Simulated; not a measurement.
# Counting the atoms in a cell of KFe₂As₂

KFe₂As₂, tetragonal, space group I4/mmm (No. 139), a = 3.654 Å and c = 13.488 Å. This is the relaxed structure, by LDA.

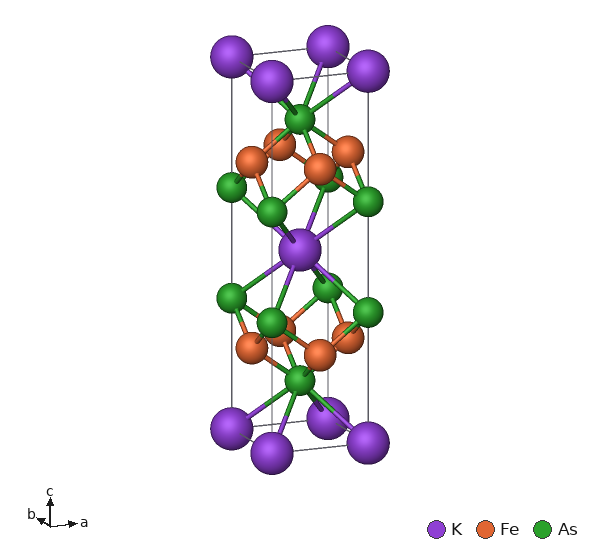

An atom on a face belongs half to this cell, one on an edge a quarter and one at a corner an eighth, since the neighbouring cells share it. That gives:

| element | place | drawn | share of each | atoms |
| --- | --- | --- | --- | --- |
| K | at a corner | 8 | 1/8 | 1 |
| K | inside | 1 | 1 | 1 |
| Fe | on a face | 8 | 1/2 | 4 |
| As | on an edge | 8 | 1/4 | 2 |
| As | inside | 2 | 1 | 2 |

So the cell holds 2 K, 4 Fe and 4 As, which is two formula units of KFe₂As₂.

Its volume is 180.06 Å³ and the atoms in it weigh 601.26 u, so the density is 601.26 × 1.6605 / 180.06 = 5.55 g/cm³.

Run time: 90 s on 8 threads of Arm Neoverse V2, shared host (cell relaxation, LDA, spin-polarised, KFe2As2, 5 atoms, k-mesh 8×8×8, cutoff 420 eV).
